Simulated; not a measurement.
# CuH4C4N2Cl2: relaxation, part 2 of 4

Aim: for CuH4C4N2Cl2, relax the crystal.

DFT PBE+D3(BJ), scalar-relativistic, plane waves, PAW. Earlier steps stand in the parts before.

## (3) A loose first relaxation

Input file input.yaml:

```yaml
crystal:
  lattice:
    - [5.9948, -3.4286, 0.0]
    - [5.9948, 3.4286, 0.0]
    - [-0.3836949146, 0.0, 3.6858827779]
  atoms:
    - { symbol: Cu, position: [0.0, 0.0, 0.0], spin: 0.6 }
    - { symbol: H, position: [0.8211, 0.4871, 0.888] }
    - { symbol: H, position: [0.5129, 0.1789, 0.112] }
    - { symbol: H, position: [0.1789, 0.5129, 0.112] }
    - { symbol: H, position: [0.4871, 0.8211, 0.888] }
    - { symbol: C, position: [0.69254, 0.49036, 0.9364] }
    - { symbol: C, position: [0.50964, 0.30746, 0.0636] }
    - { symbol: C, position: [0.30746, 0.50964, 0.0636] }
    - { symbol: C, position: [0.49036, 0.69254, 0.9364] }
    - { symbol: "N", position: [0.7027, 0.2973, 0.0] }
    - { symbol: "N", position: [0.2973, 0.7027, 0.0] }
    - { symbol: Cl, position: [0.14856, 0.14856, 0.43978] }
    - { symbol: Cl, position: [0.85144, 0.85144, 0.56022] }
basis:
  ecutwfc: 420
kpoints:
  mp_grid: { grid: [4, 4, 6] }
hamiltonian:
  xc: pbe
  dispersion: d3bj
scf:
  occupations: { method: gaussian, width: 0.1 }
output:
  forces: true
  stress: true
  eigenvalues: true
  populations: true
magnetization:
  spin_polarized: true
relax:
  adjacent_minimum: "off"
  f_tol: 0.05
  max_steps: 70
  cell: { stress_tol: 0.5 }
```

Started as:

```console
dft run input.yaml --threads 2 --pin off --max-ram 5120MiB --backend cpu --events-out ev --progress --plain --runs-dir out
```

The program printed:

```text
Warning: RAYON_NUM_THREADS=2 ignored (pool sized by the plan → 2); use --threads N
Engine: dft, x86_64-unknown-linux-gnu
Pseudopotentials: kind: paw
Pseudopotential: Cu, paw, valence charge 19, recommended cutoff 420 eV (normal), Cu.paw
Pseudopotential: H, paw, valence charge 1, recommended cutoff 420 eV (normal), H.paw
Pseudopotential: C, paw, valence charge 4, recommended cutoff 420 eV (normal), C.paw
Pseudopotential: N, paw, valence charge 5, recommended cutoff 420 eV (normal), N.paw
Pseudopotential: Cl, paw, valence charge 7, recommended cutoff 420 eV (normal), Cl.paw
Functional definition: PBE
  parameter kappa = 0.804
  parameter beta = 0.06672455060314922
  exchange = pbe_x(kappa = kappa, mu = beta*pi^2/3)
  correlation = pbe_c(beta = beta)
Crystal: 13 atoms, lattice volume = 151.518 Å³
Basis set: ecut = 420 eV, 2967 PW (Γ), exchange–correlation on 96×96×50 points (8 copies of the dense FFT grid, shifted against one another)
Bands: 45, of which v1, the nominal top of the filled ones, is band 32 counted from 1 (31 counted from 0)
Symmetry: 4 space group operations
Space group: C2/m (ITA 12), of the structure as read, at distance tolerance 5.3e-5 Å
Magnetic group: BNS 12.58 (UNI 65), of the structure as read, at distance tolerance 5.3e-5 Å
k-points: 34 of 96
Non-local potential: Cu, projectors of the file, l = 0: 3, l = 1: 2, l = 2: 3, l = 3: 1
Non-local potential: H, projectors of the file, l = 0: 2, l = 1: 1
Non-local potential: C, projectors of the file, l = 0: 2, l = 1: 2, l = 2: 1
Non-local potential: N, projectors of the file, l = 0: 2, l = 1: 2, l = 2: 1
Non-local potential: Cl, projectors of the file, l = 0: 2, l = 1: 2, l = 2: 2
PAW form: soft (Blöchl's): semilocal exchange-correlation on the pseudo side does not see the compensation charge
PAW one-centre angular grid: Cu, 590 points (default); XC on 64 Gauss nodes
PAW one-centre angular grid: H, 110 points (default); XC on 64 Gauss nodes
PAW one-centre angular grid: C, 110 points (default); XC on 64 Gauss nodes
PAW one-centre angular grid: N, 110 points (default); XC on 64 Gauss nodes
PAW one-centre angular grid: Cl, 110 points (default); XC on 64 Gauss nodes
Initial density: superposition of atomic densities (chi_scale 0.1, normalization cell, long waves kept (reshape's long-wave potential 0.17 eV rms))
Starting moments: Σ|m| = 0.6 μB on 1 of 13 sites
Initial wavefunctions: pseudopotential atomic-orbital guess
Functional: x = pbe(κ = 0.804, μ = 0.2195149727645171), c = pbe(β = 0.06672455060314922)
SCF iter   1: F=—  HF=-10628.235889 eV  |F-HF|=—  |Δ(HF+E_count)|=         —  Δρ=9.56e-2 (↑6.62e-2 ↓9.56e-2)  dr2=3.28e1  dr2_m=7.34e-1  M=0.087 μB ∫|m|=0.096 μB  β_m=0.30  ethr=3.10e-3  ⟨swp⟩=6.2  Hψ=13985  notcnv=0  defer=114
preconditioner: auto → Kerker (q_TF=auto, 2.357 Å⁻¹)  [metal: Δε(μ)=0.001 eV  Ē_g=15.298 eV  σ=0.100 eV  W_gap=0.01  n_scr=32 (ndim 8)  ℏωp=22.4 eV  f_vac=0.009  D(μ)=8.83/eV (n_scr^D=82)]
spin=Collinear: Kerker preconditioning applied to the charge; magnetization (m = ρ↑ − ρ↓) channel mixes plain (no charge-response kernel on spin).
SCF iter   2: F=—  HF=-10622.803847 eV  |F-HF|=—  |Δ(HF+E_count)|=    5.43e0  Δρ=4.45e-2 (↑4.31e-2 ↓4.45e-2)  dr2=1.01e1  dr2_m=8.06e-2  M=0.555 μB ∫|m|=0.566 μB  β_m=0.30  ethr=3.10e-3  ⟨swp⟩=2.9  Hψ=6524  notcnv=0  defer=496
SCF iter   3: F=—  HF=-10620.338731 eV  |F-HF|=—  |Δ(HF+E_count)|=    2.47e0  Δρ=2.44e-2 (↑2.40e-2 ↓2.44e-2)  dr2=3.65e0  dr2_m=3.72e-2  M=0.738 μB ∫|m|=0.757 μB  β_m=0.30  ethr=3.10e-3  ⟨swp⟩=2.3  Hψ=5719  notcnv=0  defer=486
SCF iter   4: F=—  HF=-10619.260977 eV  |F-HF|=—  |Δ(HF+E_count)|=    1.08e0  Δρ=1.90e-2 (↑9.18e-3 ↓1.90e-2)  dr2=6.46e-1  dr2_m=1.31e-1  M=0.907 μB ∫|m|=0.938 μB  β_m=1.00  ethr=3.10e-3  ⟨swp⟩=2.6  Hψ=5954  notcnv=0  defer=486
SCF iter   5: F=—  HF=-10619.303152 eV  |F-HF|=—  |Δ(HF+E_count)|=   4.22e-2  Δρ=4.41e-3 (↑3.79e-3 ↓4.41e-3)  dr2=1.49e-1  dr2_m=4.63e-3  M=0.992 μB ∫|m|=1.055 μB  β_m=1.00  ethr=1.03e-3  ⟨swp⟩=2.9  Hψ=5712  notcnv=0  defer=489
SCF iter   6: F=—  HF=-10619.321131 eV  |F-HF|=—  |Δ(HF+E_count)|=   1.80e-2  Δρ=3.08e-3 (↑3.08e-3 ↓2.86e-3)  dr2=5.89e-2  dr2_m=8.01e-4  M=0.999 μB ∫|m|=1.081 μB  β_m=0.30  ethr=2.37e-4  ⟨swp⟩=3.0  Hψ=4487  notcnv=0  defer=489
Mixer restart at iter 6: flushing history
spin-set hold released at iteration 6 (site moments contracting): the magnetisation degrees of freedom join the quasi-Newton model from the next iteration; the mixer history was flushed
SCF iter   7: F=—  HF=-10619.350287 eV  |F-HF|=—  |Δ(HF+E_count)|=   2.92e-2  Δρ=2.51e-3 (↑2.51e-3 ↓1.97e-3)  dr2=4.36e-2  dr2_m=8.17e-4  M=1.000 μB ∫|m|=1.084 μB  β_m=0.65  ethr=9.35e-5  ⟨swp⟩=1.3  Hψ=2594  notcnv=0  defer=489
SCF iter   8: F=—  HF=-10619.390408 eV  |F-HF|=—  |Δ(HF+E_count)|=   4.01e-2  Δρ=1.25e-3 (↑7.01e-4 ↓1.25e-3)  dr2=1.06e-2  dr2_m=5.62e-4  M=1.000 μB ∫|m|=1.093 μB  β_m=0.78  ethr=6.93e-5  ⟨swp⟩=2.0  Hψ=4543  notcnv=0  defer=489
SCF iter   9: F=—  HF=-10619.393240 eV  |F-HF|=—  |Δ(HF+E_count)|=   2.83e-3  Δρ=1.87e-3 (↑1.05e-3 ↓1.87e-3)  dr2=1.40e-2  dr2_m=2.97e-4  M=1.000 μB ∫|m|=1.092 μB  β_m=0.62  ethr=1.68e-5  ⟨swp⟩=2.0  Hψ=5466  notcnv=0  defer=489
SCF iter  10: F=—  HF=-10619.391254 eV  |F-HF|=—  |Δ(HF+E_count)|=   1.99e-3  Δρ=8.47e-4 (↑4.82e-4 ↓8.47e-4)  dr2=3.32e-3  dr2_m=6.84e-5  M=1.000 μB ∫|m|=1.094 μB  β_m=0.71  ethr=1.68e-5  ⟨swp⟩=2.0  Hψ=4991  notcnv=0  defer=489
SCF iter  11: F=—  HF=-10619.391305 eV  |F-HF|=—  |Δ(HF+E_count)|=   5.09e-5  Δρ=2.45e-4 (↑2.45e-4 ↓2.13e-4)  dr2=6.54e-4  dr2_m=8.83e-7  M=1.000 μB ∫|m|=1.093 μB  β_m=0.77  ethr=5.27e-6  ⟨swp⟩=2.0  Hψ=3897  notcnv=0  defer=489
SCF iter  12: F=—  HF=-10619.391254 eV  |F-HF|=—  |Δ(HF+E_count)|=   5.09e-5  Δρ=1.36e-4 (↑4.53e-5 ↓1.36e-4)  dr2=4.65e-5  dr2_m=6.53e-6  M=1.000 μB ∫|m|=1.093 μB  β_m=0.83  ethr=1.04e-6  ⟨swp⟩=2.0  Hψ=4091  notcnv=0  defer=489
SCF iter  13: F=—  HF=-10619.391258 eV  |F-HF|=—  |Δ(HF+E_count)|=   4.38e-6  Δρ=1.82e-4 (↑5.99e-5 ↓1.82e-4)  dr2=6.96e-5  dr2_m=5.70e-6  M=1.000 μB ∫|m|=1.093 μB  β_m=0.83  ethr=7.38e-8  ⟨swp⟩=2.6  Hψ=4561  notcnv=0  defer=489
SCF iter  14: F=—  HF=-10619.391252 eV  |F-HF|=—  |Δ(HF+E_count)|=   6.18e-6  Δρ=2.46e-5 (↑9.77e-6 ↓2.46e-5)  dr2=1.85e-6  dr2_m=1.54e-7  M=1.000 μB ∫|m|=1.093 μB  β_m=0.91  ethr=7.38e-8  ⟨swp⟩=2.0  Hψ=3524  notcnv=0  defer=489
SCF iter  15: F=—  HF=-10619.391253 eV  |F-HF|=—  |Δ(HF+E_count)|=   8.55e-7  Δρ=1.18e-5 (↑8.21e-6 ↓1.18e-5)  dr2=1.02e-6  dr2_m=8.86e-9  M=1.000 μB ∫|m|=1.093 μB  β_m=0.96  ethr=2.94e-9  ⟨swp⟩=2.5  Hψ=4498  notcnv=0  defer=489
SCF iter  16: F=-10619.391253 eV  HF=-10619.391253 eV  |F-HF|=2.65e-8  |Δ(HF+E_count)|=   1.07e-7  Δρ=1.83e-6 (↑1.62e-6 ↓1.83e-6)  dr2=7.67e-8  dr2_m=3.02e-10  M=1.000 μB ∫|m|=1.093 μB  ethr=1.59e-10  ⟨swp⟩=12.6  Hψ=18712  notcnv=0
SCF 1 converged in 16 iterations: F = -10619.391253 eV  dr2 = 7.67e-8
relax step   1: F+E_penalty+E_count = -10619.39125291 eV  Δ(F+E_penalty+E_count) = +0.000e0 eV  max|allowed force component| = 8.640e0 eV/Å  Δτ_max = 0.0000 Å  P = +13.318 GPa  Ω = 151.518 Å³  (16 SCF iters, dr2 threshold 1.00e-7 eV, accepted)
[... 19 lines left out ...]
relax step   2: F+E_penalty+E_count = -10622.27646028 eV  Δ(F+E_penalty+E_count) = -2.885e0 eV  max|allowed force component| = 1.545e0 eV/Å  Δτ_max = 0.1773 Å  P = +3.461 GPa  Ω = 145.828 Å³  energy of the carried Pulay correction = +1.295e-2 eV  (9 SCF iters, dr2 threshold 1.30e-6 eV, accepted)
[... 18 lines left out ...]
relax step   3: F+E_penalty+E_count = -10622.42294170 eV  Δ(F+E_penalty+E_count) = -1.465e-1 eV  max|allowed force component| = 3.615e-1 eV/Å  Δτ_max = 0.0952 Å  P = +0.811 GPa  Ω = 153.678 Å³  energy of the carried Pulay correction = -4.791e-3 eV  (10 SCF iters, dr2 threshold 1.30e-6 eV, accepted)
[... 17 lines left out ...]
relax step   4: F+E_penalty+E_count = -10622.45143158 eV  Δ(F+E_penalty+E_count) = -2.849e-2 eV  max|allowed force component| = 1.237e-1 eV/Å  Δτ_max = 0.0423 Å  P = +0.191 GPa  Ω = 151.551 Å³  energy of the carried Pulay correction = -7.397e-5 eV  (9 SCF iters, dr2 threshold 1.30e-6 eV, accepted)
[... 17 lines left out ...]
relax step   5: F+E_penalty+E_count = -10622.46189147 eV  Δ(F+E_penalty+E_count) = -1.046e-2 eV  max|allowed force component| = 4.043e-2 eV/Å  Δτ_max = 0.0585 Å  P = -0.100 GPa  Ω = 149.948 Å³  energy of the carried Pulay correction = +3.523e-3 eV  (9 SCF iters, dr2 threshold 9.56e-7 eV, accepted)
[... 9 lines left out ...]
relax step   6: F+E_penalty+E_count = -10622.45864972 eV  Δ(F+E_penalty+E_count) = +3.242e-3 eV  max|allowed force component| = 4.041e-2 eV/Å  Δτ_max = 0.0000 Å  P = -0.164 GPa  Ω = 149.948 Å³  stress off target by 2.87e-1 GPa  SCF on the basis re-selected at this cell (its energy is not comparable with the rows above)  (4 SCF iters)
basis re-selected at this cell: Δ(F+E_penalty+E_count) = +3.242e-3 eV, ΔP = -0.063 GPa vs the last step (what re-selecting the basis moved, of the pressure what is left beyond the Pulay correction that the steps carried, after the strain that the cell walked since its last selection, with what the two solves' SCF thresholds leave and, on support functions, any second-order correction that the steps lacked; it is no measure of the basis error at this ecutwfc). This SCF's stress stands 2.87e-1 GPa from its target on what of the cell is left free (relax.cell.stress_tol is 5.00e-1 GPa) and its largest allowed force component is 4.04e-2 eV/Å (relax.f_tol is 5.00e-2 eV/Å): within both
SCF converged after 4 iterations
Magnetization: 1.0000 μB (32.0000 up, 31.0000 down)
Absolute magnetization: 1.0809 μB (∫|ρ↑−ρ↓|, with the PAW one-centre terms)
Spin contamination: 0.0013 ħ² per cell (⟨S²⟩ above its minimum at these occupations)
Per-site moments (μB) at R_I (Å): [(0.5410709694404164, 0.8337203981620722), (0.0017103483957579045, 0.44881302856077326), (0.0017103483957579399, 0.448813028560773), (0.0017103483957578958, 0.448813028560773), (0.0017103483957579468, 0.44881302856077343), (0.0017690401808691158, 0.44881302856077326), (0.0017690401808691195, 0.448813028560773), (0.0017690401808690991, 0.448813028560773), (0.001769040180869115, 0.44881302856077343), (0.05090199192585849, 0.5535653188455117), (0.05090199192585848, 0.5535653188455117), (0.10020224479778124, 0.9467976686645654), (0.1002022447977812, 0.9467976686645654)]
Free energy (F): -10622.458650 eV
Harris-Foulkes:  -10622.458650 eV  (|F-HF|=3.06e-8)
Internal energy: -10622.458645 eV  (E = F + TS)
E sigma→0 (E₀):  -10622.458647 eV
Entropy (-TS):   -0.000005 eV (-0.000 meV/atom)
Fermi energy:    3.917524 eV
--- Per-component energies (eV) ---
  E_band       = -785.441705
  E_kinetic    = 1295.902921
  E_local      = -9073.671336  (includes V_loc(G=0)·N_el)
  E_nonlocal   = 655.954321
  E_hartree    = 3818.403426
  E_xc         = -646.839924
  E_vxc        = -789.402255  (∫ρ·V_xc dr)
  E_paw        = -3634.626706  (= ΣΔE_a)
  E_vpaw       = -511.024741  (= ΣTr[D̂ρ^β])
  E_aug_tail   = -0.004781  (compensation charges beyond the density's cutoff)
  E_ewald      = -3035.975069
  E_disp       = -1.601496  (pairwise vdW)
  E_smearing   = -0.000005  (= −TS)
  E_closure    = -0.000000  (closes the sum)
  Σ components = -10622.458650   (vs F -10622.458650, Δ=0.00e0)
--- Forces (eV/Å), atoms counted from 1 ---
  atom   1  Cu     0.00000000     0.00000000     0.00000000
  atom   2  H     -0.04040981     0.02102158     0.00787898
  atom   3  H      0.04040981     0.02102158    -0.00787898
  atom   4  H      0.04040981    -0.02102158    -0.00787898
  atom   5  H     -0.04040981    -0.02102158     0.00787898
  atom   6  C      0.03701574     0.00110950    -0.02153265
  atom   7  C     -0.03701574     0.00110950     0.02153265
  atom   8  C     -0.03701574    -0.00110950     0.02153265
  atom   9  C      0.03701574    -0.00110950    -0.02153265
  atom  10  N     -0.00000000    -0.01958763     0.00000000
  atom  11  N      0.00000000     0.01958763    -0.00000000
  atom  12  Cl    -0.01052672    -0.00000000    -0.00231308
  atom  13  Cl     0.01052672     0.00000000     0.00231308
  max |Σ_I F_I| component: 6.94e-18 eV/Å
--- Stress (GPa, compression-positive) ---
       -0.284416      -0.000000      -0.024301
       -0.000000      -0.286809       0.000000
       -0.024295       0.000000       0.079481
  P = ⅓ Tr σ = -0.1639 GPa (-1.639 kbar)
--- Band table (eV; the first three rows and the last of 68) ---
  k-point 0 ↑: bands = ["-108.9790", "-66.7562", "-66.6152", "-65.6276", "-16.9881", "-15.1515", "-11.4024", "-10.5468", "-10.2320", "-8.5796", "-8.5553", "-5.3709", "-5.0081", "-3.5071", "-2.3939", "-2.3549", "-1.7718", "-1.3576", "-0.9193", "-0.7840", "-0.6258", "0.6078", "0.9437", "1.3617", "1.3627", "1.5458", "1.6244", "2.1770", "2.3550", "2.3671", "3.0497", "3.6844", "5.3512", "6.5982", "8.2319", "9.8778", "9.9348", "10.0640", "11.6001", "12.0934", "12.2337", "12.4334", "12.6514", "13.4630", "14.0357"]
[... 3 lines left out ...]
--- Relaxed structure (5 steps of the walk, 5 accepted, 1 SCFs on fresh bases) ---
  F+E_penalty+E_count = -10622.45864972 eV   max|allowed force component| = 4.041e-2 eV/Å   (the final SCF, on the basis selected at the relaxed cell)
  cell:  # Å, volume = 149.9478 Å³
    - [5.997841058098302, -3.4068427358497426, -0.06100995458657654]
    - [5.997841058098302, 3.4068427358497426, -0.06100995458657653]
    - [-0.42140132339069286, 3.9809283670839325e-18, 3.6734156961535294]
  atoms:
    - { symbol: Cu, position: [-3.8910054541931995e-19, 9.253140606599118e-20, 2.3531994646953257e-19] }
    - { symbol: H, position: [0.8483909020155184, 0.4795980252882238, 0.8694010128711595] }
    - { symbol: H, position: [0.5204019747117763, 0.15160909798448186, 0.13059898712884063] }
    - { symbol: H, position: [0.15160909798448186, 0.5204019747117763, 0.13059898712884063] }
    - { symbol: H, position: [0.4795980252882238, 0.8483909020155184, 0.8694010128711595] }
    - { symbol: C, position: [0.6930324560016135, 0.48887068268047473, 0.9310130023703335] }
    - { symbol: C, position: [0.5111293173195254, 0.3069675439983866, 0.06898699762966679] }
    - { symbol: C, position: [0.3069675439983866, 0.5111293173195254, 0.06898699762966679] }
    - { symbol: C, position: [0.4888706826804747, 0.6930324560016135, 0.9310130023703335] }
    - { symbol: N, position: [0.7033704641085137, 0.2966295358914864, -3.469446951953614e-18] }
    - { symbol: N, position: [0.2966295358914864, 0.7033704641085137, -3.469446951953614e-18] }
    - { symbol: Cl, position: [0.15301062383825645, 0.15301062383825645, 0.43933790720979266] }
    - { symbol: Cl, position: [0.8469893761617435, 0.8469893761617435, 0.5606620927902074] }
--- Löwdin populations: 13 sites ---
  site symbol       q [e]    m [muB]
     0     Cu     18.0126     0.4680
     1      H      0.7713     0.0033
     2      H      0.7713     0.0033
     3      H      0.7713     0.0033
     4      H      0.7713     0.0033
     5      C      3.9854     0.0011
     6      C      3.9854     0.0011
     7      C      3.9854     0.0011
     8      C      3.9854     0.0011
     9      N      5.1557     0.1037
    10      N      5.1557     0.1037
    11     Cl      7.5505     0.1503
    12     Cl      7.5505     0.1503
  spilling = 0.008704 (of n_electrons = 63.000000)
```

It took 72 s on 2 threads of Intel Xeon Platinum 8488C (Sapphire Rapids), shared host; peak memory 0.75 GiB.

Relaxation path:

| step | energy from step 1 (eV/cell) | largest force component (eV/Å) | pressure (GPa) | volume (Å³) |
| --- | --- | --- | --- | --- |
| 1 | 0.0000 | 8.6404 | 13.32 | 151.52 |
| 2 | -2.8852 | 1.5448 | 3.46 | 145.83 |
| 3 | -3.0317 | 0.3615 | 0.81 | 153.68 |
| 4 | -3.0602 | 0.1237 | 0.19 | 151.55 |
| 5 | -3.0706 | 0.0404 | -0.10 | 149.95 |
| 6 | -3.0674 | 0.0404 | -0.16 | 149.95 |

Step 1 is the start. Step 6 repeats the geometry before it on a plane-wave basis chosen anew for that cell, so its energy need not be comparable with the rows above.

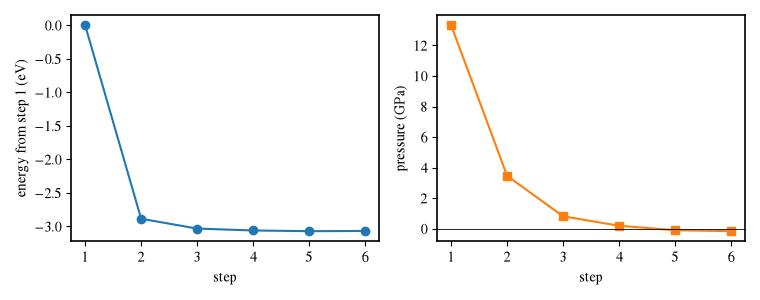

Energy and pressure along the relaxation.

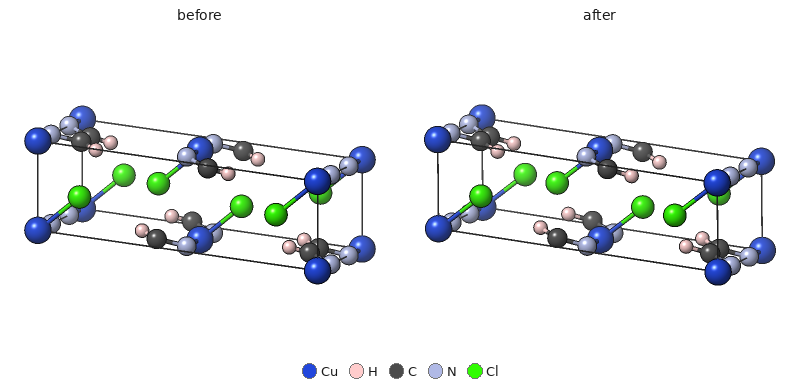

The structure before (left) and after (right) the relaxation, drawn at the same scale.

Lengths and angles in the start's conventional setting:

|  | before | after | change |
| --- | --- | --- | --- |
| a (Å) | 11.990 | 11.996 | +0.1 % |
| b (Å) | 6.857 | 6.814 | -0.6 % |
| c (Å) | 3.706 | 3.698 | -0.2 % |
| β (°) | 95.94 | 97.13 | +1.2 % |
| volume (Å³/atom) | 11.66 | 11.53 | -1.0 % |
| shortest distance (Å) | 0.910 | 1.088 | +19.5 % |
| space group (0.01 Å) | C2/m | C2/m | same |

The run keeps the 4 symmetry operations of the start, so it could not have lowered the symmetry.

By site:

```
atom  moment in the atom's sphere (μB)  Löwdin electrons
 Cu1                              0.54             18.01
  H2                              0.00              0.77
  H3                              0.00              0.77
  H4                              0.00              0.77
  H5                              0.00              0.77
  C6                              0.00              3.99
  C7                              0.00              3.99
  C8                              0.00              3.99
  C9                              0.00              3.99
 N10                              0.05              5.16
 N11                              0.05              5.16
Cl12                              0.10              7.55
Cl13                              0.10              7.55
```

The Löwdin counts miss 0.55 of the 63 electrons, which the atomic orbitals do not span, so they are no charges.

[end of part 2 of 4]
